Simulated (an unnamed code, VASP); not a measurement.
# CaF2 (Fluorite) in two plane-wave programs

Aim: how closely do two programs agree when they are given the same cell, functional and k mesh? The cell is a member of a volume series, scaled by 1.015 from a relaxed one, so a pressure remains.

Calculated with the unnamed code; plane waves, with VASP 6.6.1 beside it; single point at LDA, single point at r2SCAN and single point at RPBE.

## Step 1: The starting structure

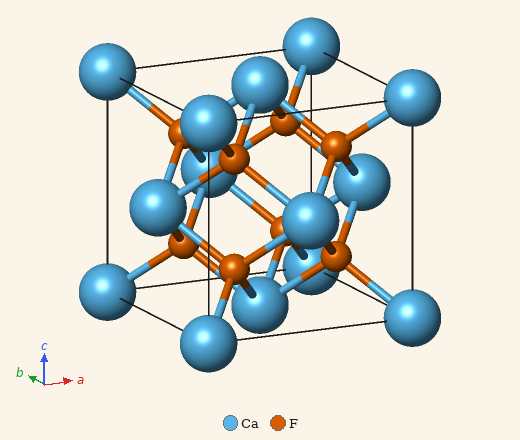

The cell as given, from a free direction (calcium blue, fluorine orange). This picture shows the conventional cell, with its axes. Some periodic images of atoms are drawn too.

As a file:

```xyz
3
Lattice="0.0000 2.6821 2.6821 2.6821 0.0000 2.6821 2.6821 2.6821 0.0000" Properties=species:S:1:pos:R:3 pbc="T T T"
Ca    0.0000    0.0000    0.0000
F     4.0231    4.0231    4.0231
F     1.3410    1.3410    1.3410
```

## Step 2: VASP: single point, LDA

A single point gives forces, pressure and levels at one fixed geometry, so differences don't come from the geometry; what else differs is listed under the comparison.

Lines of VASP's logs that name or quote its potential files are left out.

The input asks for a relaxation, which ended at its first step since no free force or stress exceeded the threshold; so it serves as a single point.

INCAR reads:

```
SYSTEM = CaF2
PREC = Accurate
ENCUT = 520
EDIFF = 1E-06
NELM = 100
ISMEAR = 0
SIGMA = 0.03
LREAL = .FALSE.
ALGO = Normal
GGA = CA
NBANDS = 18
LORBIT = 11
LWAVE = .FALSE.
LCHARG = .FALSE.
KPAR = 8
IBRION = 2
NSW = 30
ISIF = 4
EDIFFG = -0.01
```

POSCAR reads:

```
CaF2
1.0
    0.0000000000      2.6820676224      2.6820676224
    2.6820676224      0.0000000000      2.6820676224
    2.6820676224      2.6820676224      0.0000000000
Ca F
1 2
Direct
    0.0000000000      0.0000000000      0.0000000000
    0.7500000000      0.7500000000      0.7500000000
    0.2500000000      0.2500000000      0.2500000000
```

KPOINTS reads:

```
Automatic mesh
0
Gamma
8 8 8
0 0 0
```

Potentials, in the order of the species: Ca_sv and F (LDA family, release 64).

The run is started by

```sh
$ mpirun -np 8 vasp_std
```

Numbers of over 12 decimals in the logs are rounded to 6 here.

The log of the run:

```text
[banner, memory and clock lines left out]
running    8 mpi-ranks, on    1 nodes
 distrk:  each k-point on    1 cores,    8 groups
 distr:  one band on    1 cores,    1 groups

 POSCAR found type information on POSCAR CaF
 POSCAR found :  2 types and       3 ions
|                                                                             |
|           W    W    AA    RRRRR   N    N  II  N    N   GGGG   !!!           |
|           W    W   A  A   R    R  NN   N  II  NN   N  G    G  !!!           |
|           W    W  A    A  R    R  N N  N  II  N N  N  G       !!!           |
|           W WW W  AAAAAA  RRRRR   N  N N  II  N  N N  G  GGG   !            |
|           WW  WW  A    A  R   R   N   NN  II  N   NN  G    G                |
|           W    W  A    A  R    R  N    N  II  N    N   GGGG   !!!           |
|                                                                             |
|     For optimal performance we recommend to set                             |
|       NCORE = 2 up to number-of-cores-per-socket                            |
|     NCORE specifies how many cores store one orbital (NPAR=cpu/NCORE).      |
|     This setting can greatly improve the performance of VASP for DFT.       |
|     The default, NCORE=1 might be grossly inefficient on modern             |
|     multi-core architectures or massively parallel machines. Do your        |
|     Unfortunately you need to use the default for GW and RPA                |
|     calculations (for HF NCORE is supported but not extensively tested      |
|     yet).                                                                   |
|                                                                             |

 LDA part: xc-table for (Slater(with rela. corr.)+CA(PZ))
 , standard interpolation
 POSCAR, INCAR and KPOINTS ok, starting setup
 FFT: planning ... GRIDC
 FFT: planning ... GRID_SOFT
 FFT: planning ... GRID
 WAVECAR not read
 entering main loop
       N       E                     dE             d eps       ncg     rms          rms(c)
DAV:   1     0.214867990413E+03    0.21487E+03   -0.13731E+04  1044   0.136E+03
DAV:   2    -0.909622474872E+01   -0.22396E+03   -0.21632E+03  1238   0.361E+02
DAV:   3    -0.199076527485E+02   -0.10811E+02   -0.10774E+02  1122   0.858E+01
DAV:   4    -0.202818384444E+02   -0.37419E+00   -0.37383E+00  1704   0.128E+01
DAV:   5    -0.202847067135E+02   -0.28683E-02   -0.28682E-02  1182   0.113E+00    0.770E+00
DAV:   6    -0.190667855445E+02    0.12179E+01   -0.53627E+00  1066   0.164E+01    0.305E+00
DAV:   7    -0.190251861450E+02    0.41599E-01   -0.15653E-01  1224   0.371E+00    0.165E+00
DAV:   8    -0.190050815369E+02    0.20105E-01   -0.30635E-02  1284   0.195E+00    0.166E-01
DAV:   9    -0.190055500285E+02   -0.46849E-03   -0.42351E-03  1444   0.492E-01    0.113E-01
DAV:  10    -0.190056986271E+02   -0.14860E-03   -0.37008E-04  1174   0.166E-01    0.202E-02
DAV:  11    -0.190057035942E+02   -0.49670E-05   -0.22083E-05  1232   0.497E-02    0.912E-03
DAV:  12    -0.190057030083E+02    0.58590E-06   -0.77815E-06  1610   0.262E-02
   1 F= -.19005703E+02 E0= -.19005703E+02  d E =-.190057E+02
 curvature:   0.00 expect dE= 0.000E+00 dE for cont linesearch  0.000E+00
 trial: gam= 0.00000 g(F)=  0.851E-47 g(S)=  0.514E-34 ort = 0.000E+00 (trialstep = 0.100E+01)
 search vector abs. value=  0.100E-09
 reached required accuracy - stopping structural energy minimisation
```

Parts of OUTCAR (step 2):

```text
ion  position               nearest neighbor table
   1  0.000  0.000  0.000-   2 2.32   2 2.32   2 2.32   2 2.32   3 2.32   3 2.32   3 2.32   3 2.32

  LATTYP: Found a face centered cubic cell.
 ALAT       =     5.3641352448

 Subroutine GETGRP returns: Found 48 space group operations
 (whereof 48 operations were pure point group operations)

The static configuration has the point symmetry O_h .

 Found     29 irreducible k-points:

   k-points           NKPTS =     29   k-points in BZ     NKDIM =     29   number of bands    NBANDS=     18

   dimension x,y,z NGX =    28 NGY =   28 NGZ =   28
   dimension x,y,z NGXF=    56 NGYF=   56 NGZF=   56

   ENCUT  =  520.0 eV  38.22 Ry    6.18 a.u.   7.05  7.05  7.05*2*pi/ulx,y,z

   NELECT =      24.0000    total number of electrons

 k-points in reciprocal lattice and weights: Automatic mesh
   0.00000000  0.00000000  0.00000000       0.002
   0.12500000  0.00000000  0.00000000       0.016
   0.25000000  0.00000000  0.00000000       0.016
   0.37500000  0.00000000  0.00000000       0.016
   0.50000000  0.00000000  0.00000000       0.008
   0.12500000  0.12500000  0.00000000       0.012
   0.25000000  0.12500000  0.00000000       0.047
   0.37500000  0.12500000  0.00000000       0.047
   0.50000000  0.12500000  0.00000000       0.047
[...]
-0.37500000  0.50000000  0.12500000       0.023
  -0.25000000  0.50000000  0.25000000       0.012

 average (electrostatic) potential at core
       1 -45.1282       2 -76.5778       3 -76.5778

 E-fermi :  -0.8991

 k-point     1 :       0.0000    0.0000    0.0000
  band No.  band energies     occupation
    ...
      8      -3.4063      2.00000
      9      -3.4063      2.00000
     10      -1.3237      2.00000
     11      -1.3237      2.00000
     12      -1.3237      2.00000
     13       6.1705      0.00000
     14       8.1748      0.00000
     15       8.1748      0.00000
     16      10.5717      0.00000
     17      10.5717      0.00000
    ...

 k-point     2 :       0.1250    0.0000    0.0000
  band No.  band energies     occupation
    ...
      8      -3.3269      2.00000
      9      -3.2549      2.00000
     10      -1.5256      2.00000
     11      -1.4033      2.00000
     12      -1.4033      2.00000
     13       6.5859      0.00000
     14       8.2145      0.00000
     15       8.2145      0.00000
     16      10.4044      0.00000
     17      10.5242      0.00000
    ...

 k-point     3 :       0.2500    0.0000    0.0000
  band No.  band energies     occupation
    ...
      8      -3.1208      2.00000
      9      -2.8983      2.00000
     10      -1.9450      2.00000
     11      -1.6025      2.00000
     12      -1.6025      2.00000
     13       7.5092      0.00000
     14       8.3072      0.00000
     15       8.3072      0.00000
     16      10.1269      0.00000
     17      10.4095      0.00000
    ...

  Total       -0.3704911     -0.3704911     -0.3704911     -0.0000000     -0.0000000      0.0000000
  in kB      -15.3832877    -15.3832877    -15.3832877     -0.0000000     -0.0000000      0.0000000
  external PRESSURE =     -15.3832877 kB  Pullay stress =       0.0000000 kB

  energy-cutoff  :      520.00
  volume of cell :       38.59
      direct lattice vectors                 reciprocal lattice vectors
     0.000000000  2.682067622  2.682067622    -0.186423338  0.186423338  0.186423338
     2.682067622  0.000000000  2.682067622     0.186423338 -0.186423338  0.186423338
     2.682067622  2.682067622  0.000000000     0.186423338  0.186423338 -0.186423338

 POSITION                                       TOTAL-FORCE (eV/Angst)
 -----------------------------------------------------------------------------------
      0.00000      0.00000      0.00000        -0.000000      0.000000     -0.000000
      4.02310      4.02310      4.02310         0.000000      0.000000      0.000000
      1.34103      1.34103      1.34103        -0.000000     -0.000000     -0.000000
 -----------------------------------------------------------------------------------
    total drift:                                0.000000      0.000000      0.000000

  FREE ENERGIE OF THE ION-ELECTRON SYSTEM (eV)
  ---------------------------------------------------
  free  energy   TOTEN  =       -19.0057030083 eV

  energy  without entropy=      -19.0057030083  energy(sigma->0) =      -19.00570301

 reached required accuracy - stopping structural energy minimisation

 total charge
# of ion       s       p       d       tot
------------------------------------------
    1        2.025   5.870   0.250   8.145
    2        1.725   4.373   0.000   6.098
    3        1.725   4.373   0.000   6.098
--------------------------------------------------
tot          5.475  14.615   0.250  20.341

[... 3 further parts left out ...]
```

## Step 3: unnamed code: single point, LDA

The unnamed code runs on its default PAW (the set named soft_2) files.

The same cell, functional (in two slightly different forms), mesh and smearing now go to the unnamed code, which takes its cutoff from its data sets.

input.yaml reads:

```yaml
crystal:
  lattice:
    - [0.0, 2.68206762, 2.68206762]
    - [2.68206762, 0.0, 2.68206762]
    - [2.68206762, 2.68206762, 0.0]
  atoms:
    - { symbol: Ca, position: [0.0, 0.0, 0.0] }
    - { symbol: F, position: [0.75, 0.75, 0.75] }
    - { symbol: F, position: [0.25, 0.25, 0.25] }
hamiltonian:
  xc: lda
  pseudopotentials: { kind: paw }
kpoints:
  mp_grid: { grid: [8, 8, 8] }
scf:
  occupations: { method: gaussian, width: 0.03 }
  n_extra_bands: 4
output:
  forces: true
  stress: true
  eigenvalues: true
```

The run is started by

```sh
$ dft run input.yaml --threads 2 --pin off --max-ram 4608MiB --backend cpu --events-out ev --progress --plain --runs-dir out
```

The log of the run:

```text
scf.n_extra_bands = 4 over 12 filled bands (N_el = 24.0): the run solves 16 bands
Engine: dft, aarch64-unknown-linux-gnu
Pseudopotentials: kind: paw
Pseudopotential: Ca, paw, valence charge 10, recommended cutoff 420 eV (normal), Ca.paw
Pseudopotential: F, paw, valence charge 7, recommended cutoff 420 eV (normal), F.paw
Functional definition: SPW92
  exchange = slater_x
  correlation = pw_c
Crystal: 3 atoms, lattice volume = 38.587 Å³
Basis set: ecut = 420 eV, 749 PW (Γ)
Bands: 16, of which v1, the nominal top of the filled ones, is band 12 counted from 1 (11 counted from 0)
Symmetry: 48 space group operations
Space group: Fm-3m (ITA 225), of the structure as read, at distance tolerance 3.4e-5 Å
k-points: 29 of 512
Non-local potential: Ca, projectors of the file, l = 0: 3, l = 1: 2, l = 2: 2
Non-local potential: F, projectors of the file, l = 0: 2, l = 1: 2, l = 2: 1
PAW form: soft (Blöchl's): semilocal exchange-correlation on the pseudo side does not see the compensation charge
PAW frozen core: Ca, regenerated for the run's functional, and the local potential with it (the file was generated under x = pbe(κ = 0.804, μ = 0.219515), c = pbe(β = 0.066725))
PAW frozen core: F, regenerated for the run's functional, and the local potential with it (the file was generated under x = pbe(κ = 0.804, μ = 0.219515), c = pbe(β = 0.066725))
PAW one-centre angular grid: Ca, 110 points (default); XC on 64 Gauss nodes
PAW one-centre angular grid: F, 110 points (default); XC on 64 Gauss nodes
Initial density: superposition of atomic densities (neutral atoms: chi_scale 0, normalization atom), corrected by the library's trained network
Initial wavefunctions: pseudopotential atomic-orbital guess
Functional: x = slater, c = lda
SCF iter   1: F=—  HF=-3366.683643 eV  |F-HF|=—  |Δ(HF+E_count)|=         —  Δρ=1.95e-2  dr2=1.05e-1  ethr=1.77e-3  ⟨swp⟩=6.4  Hψ=2844  notcnv=0
preconditioner: auto → none  [insulator: Δε(μ)=6.972 eV  Ē_g=18.268 eV  σ=0.030 eV  W_gap=1.00  n_scr=14 (ndim 8)  ℏωp=28.0 eV  f_vac=0.104  D(μ)=0.00/eV (n_scr^D=0)  ε∞_Penn≈3.4]
SCF iter   2: F=—  HF=-3366.656913 eV  |F-HF|=—  |Δ(HF+E_count)|=   2.67e-2  Δρ=1.03e-2  dr2=1.92e-2  ethr=4.36e-4  ⟨swp⟩=2.0  Hψ=1100  notcnv=0
SCF iter   3: F=—  HF=-3366.650735 eV  |F-HF|=—  |Δ(HF+E_count)|=   6.18e-3  Δρ=2.01e-3  dr2=8.01e-4  ethr=8.01e-5  ⟨swp⟩=2.0  Hψ=787  notcnv=0
SCF iter   4: F=—  HF=-3366.650492 eV  |F-HF|=—  |Δ(HF+E_count)|=   2.43e-4  Δρ=4.80e-4  dr2=2.42e-5  ethr=3.34e-6  ⟨swp⟩=2.9  Hψ=808  notcnv=0
SCF iter   5: F=—  HF=-3366.650485 eV  |F-HF|=—  |Δ(HF+E_count)|=   7.25e-6  Δρ=3.40e-5  dr2=1.72e-7  ethr=1.01e-7  ⟨swp⟩=2.0  Hψ=644  notcnv=0
SCF iter   6: F=-3366.650485 eV  HF=-3366.650485 eV  |F-HF|=2.64e-9  |Δ(HF+E_count)|=   6.18e-9  Δρ=3.52e-6  dr2=3.24e-9  ethr=4.17e-10  ⟨swp⟩=5.0  Hψ=2085  notcnv=0
SCF 1 converged in 6 iterations: F = -3366.650485 eV  dr2 = 3.24e-9
  greatest PAW one-centre occupation: 0.996 electrons in one spin orbital (limit 2), on the Ca atom at site 0 (counted from 0), in its partial waves of l = 0
SCF converged after 6 iterations
Free energy (F): -3366.650485 eV
Harris-Foulkes:  -3366.650485 eV  (|F-HF|=2.64e-9)
Internal energy: -3366.650485 eV  (E = F + TS)
E sigma→0 (E₀):  -3366.650485 eV
Fermi energy:    7.055990 eV
--- Per-component energies (eV) ---
  E_band       = -179.477721
  E_kinetic    = 690.962994
  E_local      = -1743.105593  (includes V_loc(G=0)·N_el)
  E_nonlocal   = 218.311858
  E_hartree    = 614.610926
  E_xc         = -293.241374
  E_vxc        = -374.616693  (∫ρ·V_xc dr)
  E_paw        = -1191.512611  (= ΣΔE_a)
  E_vpaw       = -200.254261  (= ΣTr[D̂ρ^β])
  E_aug_tail   = 0.004031  (compensation charges beyond the density's cutoff)
  E_ewald      = -1663.190386
  E_core_change = 0.509669  (= ΣΔE_core)
  E_smearing   = -0.000000  (= −TS)
  E_closure    = 0.000000  (closes the sum)
  Σ components = -3366.650485   (vs F -3366.650485, Δ=0.00e0)
--- Forces (eV/Å), atoms counted from 1 ---
  atom   1  Ca    -0.00000000     0.00000000     0.00000000
  atom   2  F      0.00000000    -0.00000000    -0.00000000
  atom   3  F      0.00000000     0.00000000    -0.00000000
  max |Σ_I F_I| component: 2.08e-17 eV/Å
--- Stress (GPa, compression-positive) ---
       -2.069320      -0.000000       0.000000
        0.000000      -2.069320      -0.000000
        0.000000       0.000000      -2.069320
  P = ⅓ Tr σ = -2.0693 GPa (-20.693 kbar)
--- Band table (eV; the first three rows and the last of 29) ---
  k-point 0: bands = [... 8 lower, 1.0922, 3.1624, 3.1624, 3.1624, 10.6806, 12.6777, 12.6777, 15.0601]
  k-point 1: bands = [... 8 lower, 1.2411, 2.9624, 3.0838, 3.0838, 11.0952, 12.7168, 12.7168, 14.8934]
  k-point 2: bands = [... 8 lower, 1.5941, 2.5447, 2.8848, 2.8848, 12.0168, 12.8083, 12.8083, 14.6183]
  k-point 28: bands = [... 8 lower, 2.3109, 2.3109, 3.1183, 3.3309, 11.8088, 13.3478, 13.6181, 13.6181]
```

Elapsed: 1.1 s, on 2 threads of Arm Neoverse V2, shared host; peak memory 0.27 GiB; 1.5 s of CPU time.

The run ends at a pressure of -2.07 GPa.

## Step 4: Comparison

Known differences besides the PAW data sets themselves: the two LDA forms differ slightly; the cutoff is 420 eV in the unnamed code and 520 eV in VASP; the unnamed code makes its cores anew for this functional, VASP keeps those of its LDA data sets. Total energies have different zeros and are not compared.

Both answers:

```
              quantity  unnamed  VASP  difference
        pressure (GPa)   -2.07  -1.54       -0.53
gap on the k mesh (eV)   7.249  7.224      +0.025
```

The unnamed code's pressure holds a Pulay correction of 0.87 GPa; VASP's holds none.

## Step 5: Looking for the cause

An all-electron run, which needs no data sets, serves as referee.

```
                              run  difference in gap on the k mesh (eV)
                         as above                                 0.025
The unnamed code's all-electron LAPW method                                 0.011
```

The further unnamed-code run took 4.4 s on 2 threads of Arm Neoverse V2, shared host.

## Step 6: unnamed code: single point, r2SCAN

With cell and atoms fixed, the geometry can't cause a difference; cores, projectors, grids and the points listed under the comparison can. The cell compared in this pair holds 41.13 Å³, against 38.59 Å³ for the pair before.

The cell is a member of a volume series, scaled by 1.015 from a relaxed one, so a pressure remains.

input.yaml: that of step 3 with these lines changed.

```diff
@@ -2,5 +2,5 @@
   lattice:
-    - [0.0, 2.68206762, 2.68206762]
-    - [2.68206762, 0.0, 2.68206762]
-    - [2.68206762, 2.68206762, 0.0]
+    - [0.0, 2.73970459, 2.73970459]
+    - [2.73970459, 0.0, 2.73970459]
+    - [2.73970459, 2.73970459, 0.0]
   atoms:
@@ -10,3 +10,3 @@
 hamiltonian:
-  xc: lda
+  xc: r2scan
   pseudopotentials: { kind: paw }
@@ -21 +21,5 @@
   eigenvalues: true
+  write_density: true
+  write_potential: true
+  elf: true
+  volumetric_format: npy
```

The log of the run:

```text
[...]
Crystal: 3 atoms, lattice volume = 41.128 Å³
Basis set: ecut = 500 eV, 1037 PW (Γ), exchange–correlation on 120×120×120 points (64 copies of the dense FFT grid, shifted against one another)
Bands: 16, of which v1, the nominal top of the filled ones, is band 12 counted from 1 (11 counted from 0)
Symmetry: 48 space group operations
[...]
k-points: 29 of 512
[...]
--- Band table (eV; the first three rows and the last of 29) ---
  k-point 0: bands = [... 8 lower, 0.5903, 2.3984, 2.3984, 2.3984, 10.5554, 12.6089, 12.6089, 14.7423]
  k-point 1: bands = [... 8 lower, 0.7124, 2.2266, 2.3292, 2.3292, 10.9483, 12.6361, 12.6361, 14.5933]
  k-point 2: bands = [... 8 lower, 1.0011, 1.8622, 2.1514, 2.1514, 11.8475, 12.7019, 12.7019, 14.3435]
  k-point 28: bands = [... 8 lower, 1.6254, 1.6254, 2.3939, 2.5636, 11.7072, 13.1626, 13.4554, 13.4554]
[key lines of the parts left out:]
SCF converged after 6 iterations
Free energy (F): -3448.114288 eV
Fermi energy:    6.605490 eV
P = ⅓ Tr σ = -1.8828 GPa (-18.828 kbar)
```

The job ended after 1.9 s (2 threads; peak memory 0.41 GiB).

The run ends at a pressure of -1.88 GPa.

(Part 1 of 2 ends here.)

[Lines on the potential files, build, host, timing and source positions are cut from VASP's logs without a mark.]

[Logs are printed without paths, hosts, clocks, repeated set-up lines and the standing remarks that a program may print on its own settings, such as how far it seeks lower states.]

[Hosts, paths, dates, database ids (printed as entryN), source tags and the programs' standing remarks are cut or masked in the printed files.]
